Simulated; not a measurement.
# How fast a defect catches an electron: V_O(2) in Li₃VO₄

An O vacancy (V_O(2)) in Li₃VO₄ (Pmn2₁), in a supercell of 128 atoms. It takes up an electron and goes from charge +1 to 0, without light: the energy goes into the lattice (LDA curves).

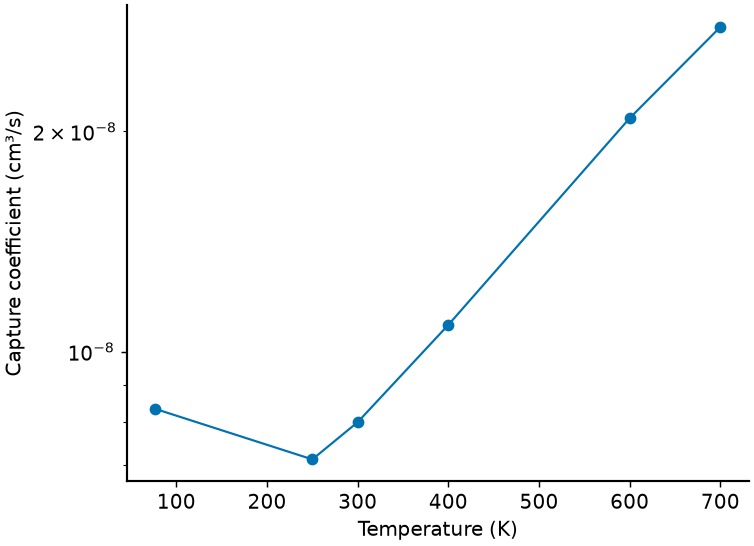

At 300 K the coefficient is 8.0 × 10⁻⁹ cm³/s. With 1 × 10¹⁷ such defects per cm³ a free electron would last about 1.2 × 10⁻⁹ s if nothing else caught it; capture with light isn't counted. From 77 to 700 K it changes by a factor of 3.3, upwards, as is usual for capture by vibrations. The rate allows for one effective coordinate of the defect and for a long-range polar vibration of the host, which can carry much of it. In LDA each capture sets 1.45 eV free, which goes into vibrations; as the gap is too small there, the true figure may well be larger. Such rates depend exponentially on the curves, so errors of a power of ten or more are common, and a semilocal functional misplaces the level. The host's structure is taken as given; whether Li₃VO₄ has it at room conditions isn't tested.

Unless a measurement is named, the values are calculated.

Wall times in the study that this comes from, which may hold more runs than are used here, all on 4 threads of Intel Xeon 6975P-C (Granite Rapids), shared host:

| run | level | formula | atoms | charge | k-mesh | cutoff | runs | wall time |
| --- | --- | --- | --- | --- | --- | --- | --- | --- |
| SCF | LDA | Li3VO4 | 16 | 0 | 5×5×6 | 420 eV | 1 | 3.6 s |
| SCF | LDA | Li3VO4 | 128 | 0 | 1×1×1 | 420 eV | 1 | 6.2 s |
| relaxation of atoms | LDA | Li3VO4 | 128 | 0 | 1×1×1 | 420 eV | 2 | 16 to 32 s each |
| relaxation of atoms | LDA, spin-polarised | Li48V16O63 | 127 | +1 | 1×1×1 | 420 eV | 1 | 2 min |
| relaxation of atoms | LDA | Li48V16O63 | 127 | 0 | 1×1×1 | 420 eV | 1 | 63 s |
| relaxation of atoms | LDA | Li3VO4 | 16 | 0 | 2×2×2 | 420 eV | 1 | 1.9 s |
| SCF and fields at the nuclei | LDA, spin-polarised | Li48V16O63 | 127 | +1 | 1×1×1 | 420 eV | 1 | 42 s |
| SCF | LDA | Li48V16O63 | 127 | 0 | 1×1×1 | 420 eV to 820 eV | 3 | 13 to 39 s each |
| SCF and bands | LDA | Li3VO4 | 16 | 0 | 2×2×2 to 5×5×6 | 420 eV | 2 | 18 to 19 s each |
| SCF, from a saved state | LDA, spin-polarised | Li48V16O63 | 127 | +1 | 1×1×1 | 420 eV | 9 | 10 to 30 s each |
| SCF, from a saved state | LDA | Li48V16O63 | 127 | 0 | 1×1×1 | 420 eV to 820 eV | 13 | 5.2 to 35 s each |
| SCF and states at listed k-points, from a saved state | LDA | Li3VO4 | 16 | 0 | 5×5×6 | 420 eV | 1 | 3.2 s |
| capture-carriers (post-processing) | LDA | Li48V16O63 | 127 | 0 | – | – | 1 | 0.42 s |

Each time is that of one step. Some steps read the files of earlier runs, which need not all be listed here.
